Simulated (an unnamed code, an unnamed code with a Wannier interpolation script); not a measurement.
## Settings in Wannier-interpolated G0W0: P2Ru (Pnnm)

Aim: vary the Wannier model and the GW settings for P2Ru (Pnnm) and see what the interpolated bands lose.

Main program and level: unnamed code; maximally localised Wannier functions, LDA, plane waves, PAW.

**1. Starting point**

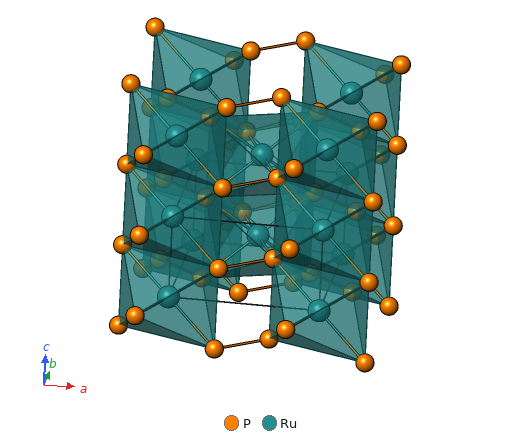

Start, viewed slightly off an axis; phosphorus orange, ruthenium teal. 1×1×2 cells are drawn. Some periodic images of atoms are drawn too.

The cell and positions come from the Crystallography Open Database and are kept as given unless a step says otherwise. The default PAW set here is soft_2. Its files were made with PBE.

**2. Wannier model on 8×8×12**

Localised functions give a small Hamiltonian that interpolates between mesh points at no cost.

Contents of input.yaml:

```yaml
crystal:
  lattice:
    - [5.1169, 0.0, 0.0]
    - [0.0, 5.8915, 0.0]
    - [0.0, 0.0, 2.8709]
  atoms:
    - { symbol: P, position: [0.1617, 0.3727, 0.0] }
    - { symbol: P, position: [0.8383, 0.6273, 0.0] }
    - { symbol: P, position: [0.6617, 0.1273, 0.5] }
    - { symbol: P, position: [0.3383, 0.8727, 0.5] }
    - { symbol: Ru, position: [0.0, 0.0, 0.0] }
    - { symbol: Ru, position: [0.5, 0.5, 0.5] }
kpoints:
  mp_grid: { grid: [4, 4, 6] }
hamiltonian:
  xc: lda
scf:
  occupations: { method: fixed }
  n_extra_bands: 46
output:
  wannier:
    kmesh: [8, 8, 12]
    projections: [{ species: P, l: p, shell: 3 }, { species: Ru, l: d, shell: 4 }]
    minimise: true
    write_hr: true
    seedname: w
    conv_tol: 1.0e-07
    max_iter: 4000
    disentanglement:
      window: [6.7, 21.63]
      frozen_window: [6.7, 17.12]
      conv_tol: 1.0e-08
```

Started as:

```sh
$ dft run input.yaml --threads 12 --pin off --max-ram 22118MiB --backend cpu --events-out ev --progress --plain --runs-dir out
```

Numbers of over 12 decimals in the logs are rounded to 6 here.

Log:

```text
scf.n_extra_bands = 46 over 26 filled bands (N_el = 52.0): the run solves 72 bands
Engine: dft, aarch64-unknown-linux-gnu
Pseudopotentials: kind: paw
Pseudopotential: P, paw, valence charge 5, recommended cutoff 420 eV (normal), P.paw
Pseudopotential: Ru, paw, valence charge 16, recommended cutoff 420 eV (normal), Ru.paw
Functional definition: SPW92
  exchange = slater_x
  correlation = pw_c
Crystal: 6 atoms, lattice volume = 86.547 Å³
Basis set: ecut = 420 eV, 1671 PW (Γ)
Bands: 72, of which v1, the nominal top of the filled ones, is band 26 counted from 1 (25 counted from 0)
Symmetry: 8 space group operations
Space group: Pnnm (ITA 58), of the structure as read, at distance tolerance 4.4e-5 Å
k-points: 36 of 96
Non-local potential: P, projectors of the file, l = 0: 2, l = 1: 2, l = 2: 2
Non-local potential: Ru, projectors of the file, l = 0: 3, l = 1: 2, l = 2: 2, l = 3: 1
PAW form: soft (Blöchl's): semilocal exchange-correlation on the pseudo side does not see the compensation charge
PAW frozen core: P, regenerated for the run's functional, and the local potential with it (the file was generated under x = pbe(κ = 0.804, μ = 0.219515), c = pbe(β = 0.066725))
PAW frozen core: Ru, regenerated for the run's functional, and the local potential with it (the file was generated under x = pbe(κ = 0.804, μ = 0.219515), c = pbe(β = 0.066725))
PAW one-centre angular grid: P, 110 points (default); XC on 64 Gauss nodes
PAW one-centre angular grid: Ru, 590 points (default); XC on 64 Gauss nodes
Initial density: superposition of atomic densities (neutral atoms: chi_scale 0, normalization atom), corrected by the library's trained network
Initial wavefunctions: pseudopotential atomic-orbital guess
Functional: x = slater, c = lda
SCF iter   1: F=—  HF=-14424.697012 eV  |F-HF|=—  |Δ(HF+E_count)|=         —  Δρ=5.82e-3  dr2=1.79e-2  ethr=1.77e-3  ⟨swp⟩=4.7  Hψ=9413  notcnv=0  defer=1579
preconditioner: auto → Resta (q_TF=auto, 2.506 Å⁻¹)  ε∞=2.4  [insulator: Δε(μ)=0.553 eV  Ē_g=20.137 eV  n_scr=22 (ndim 8)  ℏωp=23.9 eV  f_vac=0.000  ε∞_Penn≈2.4]
SCF iter   2: F=—  HF=-14424.692767 eV  |F-HF|=—  |Δ(HF+E_count)|=   4.25e-3  Δρ=3.17e-3  dr2=4.99e-3  ethr=3.45e-5  ⟨swp⟩=2.0  Hψ=3995  notcnv=0  defer=1584
SCF iter   3: F=—  HF=-14424.692209 eV  |F-HF|=—  |Δ(HF+E_count)|=   5.58e-4  Δρ=1.76e-3  dr2=3.49e-3  ethr=9.60e-6  ⟨swp⟩=2.6  Hψ=1963  notcnv=0  defer=1584
SCF iter   4: F=—  HF=-14424.691664 eV  |F-HF|=—  |Δ(HF+E_count)|=   5.45e-4  Δρ=3.31e-4  dr2=4.74e-5  ethr=6.70e-6  ⟨swp⟩=2.3  Hψ=1629  notcnv=0  defer=1584
SCF iter   5: F=—  HF=-14424.691659 eV  |F-HF|=—  |Δ(HF+E_count)|=   5.77e-6  Δρ=6.11e-5  dr2=3.11e-6  ethr=9.11e-8  ⟨swp⟩=2.3  Hψ=2014  notcnv=0  defer=1546
SCF iter   6: F=-14424.691658 eV  HF=-14424.691658 eV  |F-HF|=7.40e-10  |Δ(HF+E_count)|=   4.95e-7  Δρ=1.23e-5  dr2=3.98e-8  ethr=1.92e-10  ⟨swp⟩=12.6  Hψ=20828  notcnv=0
SCF 1 converged in 6 iterations: F = -14424.691658 eV  dr2 = 3.98e-8
[...]
NSCF: frozen V_eff on 179 k-points
the Wannier pass solved 179 of the 768 points of its mesh, and has the states at the others by symmetry: states obtained by the crystal's operations at points that were solved too leave a residual of 6.42e-13 eV (read by the count's bands and the next), within 1.11e-5 eV
SCF converged after 6 iterations
Free energy (F): -14424.691658 eV
Harris-Foulkes:  -14424.691658 eV  (|F-HF|=7.40e-10)
Internal energy: -14424.691658 eV  (E = F + TS)
E sigma→0 (E₀):  -14424.691658 eV
Fermi energy:    13.669528 eV
--- Per-component energies (eV) ---
  E_band       = -253.559962
  E_kinetic    = 1321.773385
  E_local      = -4228.789610  (includes V_loc(G=0)·N_el)
  E_nonlocal   = 834.896070
  E_hartree    = 1515.103922
  E_xc         = -629.503706
  E_vxc        = -728.909336  (∫ρ·V_xc dr)
  E_paw        = -8842.947556  (= ΣΔE_a)
  E_vpaw       = -482.736203  (= ΣTr[D̂ρ^β])
  E_aug_tail   = -0.000461  (compensation charges beyond the density's cutoff)
  E_ewald      = -4396.836480
  E_core_change = 1.612776  (= ΣΔE_core)
  E_smearing   = -0.000000  (= −TS)
  E_closure    = 0.000000  (closes the sum)
  Σ components = -14424.691658   (vs F -14424.691658, Δ=0.00e0)
--- Band table (eV; the first three rows and the last of 36) ---
  k-point 0: bands = [... 22 lower, 12.4487, 12.8291, 13.1273, 13.3916, 15.2309, 16.7411, 17.1170, 17.6175, ... 42 higher]
  k-point 1: bands = [... 22 lower, 12.3754, 12.4283, 12.5145, 12.9822, 14.2111, 15.0857, 16.9844, 17.4535, ... 42 higher]
  k-point 2: bands = [... 22 lower, 12.1951, 12.5675, 12.7188, 12.7665, 14.3245, 14.4229, 16.4982, 16.5217, ... 42 higher]
  k-point 35: bands = [... 22 lower, 12.1277, 12.1277, 13.3777, 13.3777, 15.2079, 15.2079, 16.3651, 16.3651, ... 42 higher]
Wannier search: line search 1 of at most 4000: gauge-dependent spread (as the search counts it) 4.5892963 Å², largest recent change 1.2e0 Å² and fall left 1.5e-3 Å² against conv_tol 1.0e-7 Å², 0 stops escaped
```

Wall time 37 s (12 threads of Arm Neoverse N1, shared host); peak memory 2.1 GiB; 5 min of CPU time.

The column dr2 measures how far the density is from self-consistency, as an energy; F and HF (Harris–Foulkes) agree once it is small.

This step gave:

```yaml
gauge_invariant_spread: 48.20 Å²
diagonal_spread: 0.05109 Å²
off_diagonal_spread: 4.514 Å²
total_spread: 52.77 Å²
least_projectability: 0.2560
localisation_steps: 16
disentanglement_steps: 88
r_m_s_interpolation_error: 6.95e-4 eV
r_m_s_error_near_the_gap: 8.39e-4 eV
```

Near the gap the model misses directly solved bands by 0.8 meV r.m.s. and by 6 meV at most in the window tested. This tests the starting bands, not the corrections carried with them.

**3. Wannier model on 4×4×6**

Changes to input.yaml since step 2:

```diff
@@ -21,3 +21,3 @@
   wannier:
-    kmesh: [8, 8, 12]
+    kmesh: [4, 4, 6]
     projections: [{ species: P, l: p, shell: 3 }, { species: Ru, l: d, shell: 4 }]
```

Log:

```text
[...]
Crystal: 6 atoms, lattice volume = 86.547 Å³
Basis set: ecut = 420 eV, 1671 PW (Γ)
Bands: 72, of which v1, the nominal top of the filled ones, is band 26 counted from 1 (25 counted from 0)
Symmetry: 8 space group operations
[...]
k-points: 36 of 96
[...]
SCF iter   1: F=—  HF=-14424.697012 eV  |F-HF|=—  |Δ(HF+E_count)|=         —  Δρ=5.82e-3  dr2=1.79e-2  ethr=1.77e-3  ⟨swp⟩=4.7  Hψ=9413  notcnv=0  defer=1579
[...]
SCF iter   6: F=-14424.691658 eV  HF=-14424.691658 eV  |F-HF|=7.40e-10  |Δ(HF+E_count)|=   4.95e-7  Δρ=1.23e-5  dr2=3.98e-8  ethr=1.92e-10  ⟨swp⟩=12.6  Hψ=20828  notcnv=0
SCF 1 converged in 6 iterations: F = -14424.691658 eV  dr2 = 3.98e-8
[...]
NSCF: frozen V_eff on 40 k-points
[...]
SCF converged after 6 iterations
Free energy (F): -14424.691658 eV
[...]
Internal energy: -14424.691658 eV  (E = F + TS)
E sigma→0 (E₀):  -14424.691658 eV
Fermi energy:    13.669528 eV
[...]
--- Band table (eV; the first three rows and the last of 36) ---
  k-point 0: bands = [... 22 lower, 12.4487, 12.8291, 13.1273, 13.3916, 15.2309, 16.7411, 17.1170, 17.6175, ... 42 higher]
  k-point 1: bands = [... 22 lower, 12.3754, 12.4283, 12.5145, 12.9822, 14.2111, 15.0857, 16.9844, 17.4535, ... 42 higher]
  k-point 2: bands = [... 22 lower, 12.1951, 12.5675, 12.7188, 12.7665, 14.3245, 14.4229, 16.4982, 16.5217, ... 42 higher]
  k-point 35: bands = [... 22 lower, 12.1277, 12.1277, 13.3777, 13.3777, 15.2079, 15.2079, 16.3651, 16.3651, ... 42 higher]
[...]
```

It took 8.6 s on 12 threads; peak memory 0.72 GiB.

Numbers from this step:

* gauge-invariant spread: 42.89 Å²
* diagonal spread: 0.04768 Å²
* off-diagonal spread: 4.734 Å²
* total spread: 47.68 Å²
* least projectability: 0.2598
* localisation steps: 13
* disentanglement steps: 29
* r.m.s. interpolation error: 0.01243 eV
* r.m.s. error near the gap: 0.01405 eV

Near the gap the model misses directly solved bands by 14.1 meV r.m.s. and by 109 meV at most in the window tested. This tests the starting bands, not the corrections carried with them.

Frozen up to 3.45 eV; above it the model need not follow the bands. Electronic bands along the path, in eV, zero at the valence-band top; v1 is the highest filled band, c1 the lowest empty one:

| point | v4 | v3 | v2 | v1 | c1 | c2 | c3 | c4 |
| --- | --- | --- | --- | --- | --- | --- | --- | --- |
| Γ | -1.22 | -0.84 | -0.54 | -0.28 | 1.56 | 3.07 | 3.45 | 3.96 |
| X | -1.05 | -1.05 | -0.53 | -0.53 | 3.81 | 3.81 | 3.86 | 3.86 |
| S | -0.50 | -0.50 | -0.41 | -0.41 | 2.62 | 2.62 | 4.10 | 4.10 |
| Y | -0.63 | -0.63 | -0.62 | -0.62 | 2.76 | 2.76 | 3.06 | 3.06 |
| Γ | -1.22 | -0.84 | -0.54 | -0.28 | 1.56 | 3.07 | 3.45 | 3.96 |
| Z | -1.09 | -1.09 | -0.91 | -0.91 | 1.15 | 1.15 | 3.02 | 3.02 |
| U | -2.08 | -2.08 | -1.25 | -1.25 | 2.04 | 2.04 | 3.31 | 3.31 |
| R | -1.54 | -1.54 | -0.29 | -0.29 | 1.54 | 1.54 | 2.70 | 2.70 |
| T | -1.96 | -1.96 | 0.00 | 0.00 | 1.33 | 1.33 | 1.92 | 1.92 |
| Z | -1.09 | -1.09 | -0.91 | -0.91 | 1.15 | 1.15 | 3.02 | 3.02 |
| jump to X | -1.05 | -1.05 | -0.53 | -0.53 | 3.81 | 3.81 | 3.86 | 3.86 |
| U | -2.08 | -2.08 | -1.25 | -1.25 | 2.04 | 2.04 | 3.31 | 3.31 |
| jump to Y | -0.63 | -0.63 | -0.62 | -0.62 | 2.76 | 2.76 | 3.06 | 3.06 |
| T | -1.96 | -1.96 | 0.00 | 0.00 | 1.33 | 1.33 | 1.92 | 1.92 |
| jump to S | -0.50 | -0.50 | -0.41 | -0.41 | 2.62 | 2.62 | 4.10 | 4.10 |
| R | -1.54 | -1.54 | -0.29 | -0.29 | 1.54 | 1.54 | 2.70 | 2.70 |

The same for Kohn-Sham, solved directly:

| point | v4 | v3 | v2 | v1 | c1 | c2 | c3 | c4 |
| --- | --- | --- | --- | --- | --- | --- | --- | --- |
| Γ | -1.22 | -0.84 | -0.54 | -0.28 | 1.56 | 3.07 | 3.45 | 3.95 |
| X | -1.05 | -1.05 | -0.53 | -0.53 | 3.81 | 3.81 | 3.86 | 3.86 |
| S | -0.50 | -0.50 | -0.41 | -0.41 | 2.62 | 2.62 | 4.10 | 4.10 |
| Y | -0.63 | -0.63 | -0.62 | -0.62 | 2.76 | 2.76 | 3.06 | 3.06 |
| Γ | -1.22 | -0.84 | -0.54 | -0.28 | 1.56 | 3.07 | 3.45 | 3.95 |
| Z | -1.09 | -1.09 | -0.91 | -0.91 | 1.15 | 1.15 | 3.02 | 3.02 |
| U | -2.08 | -2.08 | -1.25 | -1.25 | 2.04 | 2.04 | 3.31 | 3.31 |
| R | -1.54 | -1.54 | -0.29 | -0.29 | 1.54 | 1.54 | 2.70 | 2.70 |
| T | -1.96 | -1.96 | 0.00 | 0.00 | 1.33 | 1.33 | 1.92 | 1.92 |
| Z | -1.09 | -1.09 | -0.91 | -0.91 | 1.15 | 1.15 | 3.02 | 3.02 |
| X | -1.05 | -1.05 | -0.53 | -0.53 | 3.81 | 3.81 | 3.86 | 3.86 |
| U | -2.08 | -2.08 | -1.25 | -1.25 | 2.04 | 2.04 | 3.31 | 3.31 |
| Y | -0.63 | -0.63 | -0.62 | -0.62 | 2.76 | 2.76 | 3.06 | 3.06 |
| T | -1.96 | -1.96 | 0.00 | 0.00 | 1.33 | 1.33 | 1.92 | 1.92 |

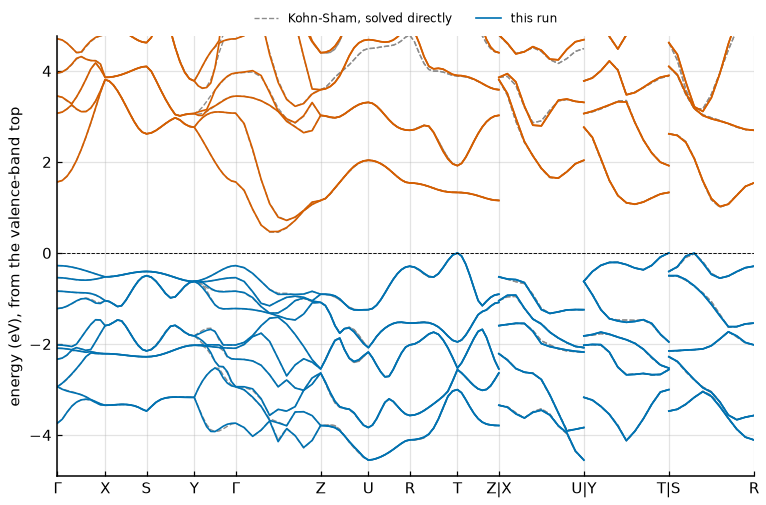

Electronic bands along the path; lines of filled and empty bands in two colours; dashed: Kohn-Sham, solved directly.

**4. A faulty Wannier input**

Changes to input.yaml since step 3:

```diff
@@ -29,4 +29,4 @@
     disentanglement:
-      window: [6.7, 21.63]
-      frozen_window: [6.7, 17.12]
+      window: [6.7, 14.12]
+      frozen_window: [6.7, 13.92]
       conv_tol: 1.0e-08
```

Log:

```text
scf.n_extra_bands = 46 over 26 filled bands (N_el = 52.0): the run solves 72 bands
Engine: dft, aarch64-unknown-linux-gnu
Pseudopotentials: kind: paw
Pseudopotential: P, paw, valence charge 5, recommended cutoff 420 eV (normal), P.paw
Pseudopotential: Ru, paw, valence charge 16, recommended cutoff 420 eV (normal), Ru.paw
Functional definition: SPW92
  exchange = slater_x
  correlation = pw_c
Crystal: 6 atoms, lattice volume = 86.547 Å³
Basis set: ecut = 420 eV, 1671 PW (Γ)
Bands: 72, of which v1, the nominal top of the filled ones, is band 26 counted from 1 (25 counted from 0)
Symmetry: 8 space group operations
Space group: Pnnm (ITA 58), of the structure as read, at distance tolerance 4.4e-5 Å
k-points: 36 of 96
Non-local potential: P, projectors of the file, l = 0: 2, l = 1: 2, l = 2: 2
Non-local potential: Ru, projectors of the file, l = 0: 3, l = 1: 2, l = 2: 2, l = 3: 1
PAW form: soft (Blöchl's): semilocal exchange-correlation on the pseudo side does not see the compensation charge
PAW frozen core: P, regenerated for the run's functional, and the local potential with it (the file was generated under x = pbe(κ = 0.804, μ = 0.219515), c = pbe(β = 0.066725))
PAW frozen core: Ru, regenerated for the run's functional, and the local potential with it (the file was generated under x = pbe(κ = 0.804, μ = 0.219515), c = pbe(β = 0.066725))
PAW one-centre angular grid: P, 110 points (default); XC on 64 Gauss nodes
PAW one-centre angular grid: Ru, 590 points (default); XC on 64 Gauss nodes
Initial density: superposition of atomic densities (neutral atoms: chi_scale 0, normalization atom), corrected by the library's trained network
[...]
NSCF: frozen V_eff on 40 k-points
the Wannier pass solved 40 of the 96 points of its mesh, and has the states at the others by symmetry: states obtained by the crystal's operations at points that were solved too leave a residual of 6.01e-13 eV (read by the count's bands and the next), within 1.11e-5 eV
SCF converged after 6 iterations
Free energy (F): -14424.691658 eV
Harris-Foulkes:  -14424.691658 eV  (|F-HF|=7.40e-10)
Internal energy: -14424.691658 eV  (E = F + TS)
E sigma→0 (E₀):  -14424.691658 eV
Fermi energy:    13.669528 eV
--- Per-component energies (eV) ---
  E_band       = -253.559962
  E_kinetic    = 1321.773385
  E_local      = -4228.789610  (includes V_loc(G=0)·N_el)
  E_nonlocal   = 834.896070
  E_hartree    = 1515.103922
  E_xc         = -629.503706
  E_vxc        = -728.909336  (∫ρ·V_xc dr)
  E_paw        = -8842.947556  (= ΣΔE_a)
  E_vpaw       = -482.736203  (= ΣTr[D̂ρ^β])
  E_aug_tail   = -0.000461  (compensation charges beyond the density's cutoff)
  E_ewald      = -4396.836480
  E_core_change = 1.612776  (= ΣΔE_core)
  E_smearing   = -0.000000  (= −TS)
  E_closure    = 0.000000  (closes the sum)
  Σ components = -14424.691658   (vs F -14424.691658, Δ=0.00e0)
--- Band table (eV; the first three rows and the last of 36) ---
  k-point 0: bands = [... 22 lower, 12.4487, 12.8291, 13.1273, 13.3916, 15.2309, 16.7411, 17.1170, 17.6175, ... 42 higher]
  k-point 1: bands = [... 22 lower, 12.3754, 12.4283, 12.5145, 12.9822, 14.2111, 15.0857, 16.9844, 17.4535, ... 42 higher]
  k-point 2: bands = [... 22 lower, 12.1951, 12.5675, 12.7188, 12.7665, 14.3245, 14.4229, 16.4982, 16.5217, ... 42 higher]
  k-point 35: bands = [... 22 lower, 12.1277, 12.1277, 13.3777, 13.3777, 15.2079, 15.2079, 16.3651, 16.3651, ... 42 higher]
Error: output.wannier: at mesh point 0 (counted from 0) output.wannier.disentanglement.window holds 14 states for 22 functions, beside 0 of inner shells that are left out. Raise the window's top, and output.wannier.disentanglement.top_band where it is typed. No Wannier file is written
```

Wall time 7.3 s (12 threads); peak memory 0.72 GiB.

The self-consistent loop converged; the step after it was not made. The program's words: output.wannier: at mesh point 0 (counted from 0) output.wannier.disentanglement.window holds 14 states for 22 functions, beside 0 of inner shells that are left out. Raise the window's top, and output.wannier.disentanglement.top_band where it is typed. No Wannier file is written

The fault put into this input: an outer window with too few states.

[end of part 1 of 2]

[Paths, hosts, dates, memory and timing lines, banners, echoed tables and standing remarks are left out of the program output.]

[Logs are printed without paths, hosts, clocks, repeated set-up lines and the standing remarks that a program may print on its own settings, such as how far it seeks lower states.]

[Runs of the session that timed out or met a known fault of the program may be left out.]

[Hosts, paths, dates, database ids (printed as entryN), source tags and the programs' standing remarks are cut or masked in the printed files.]
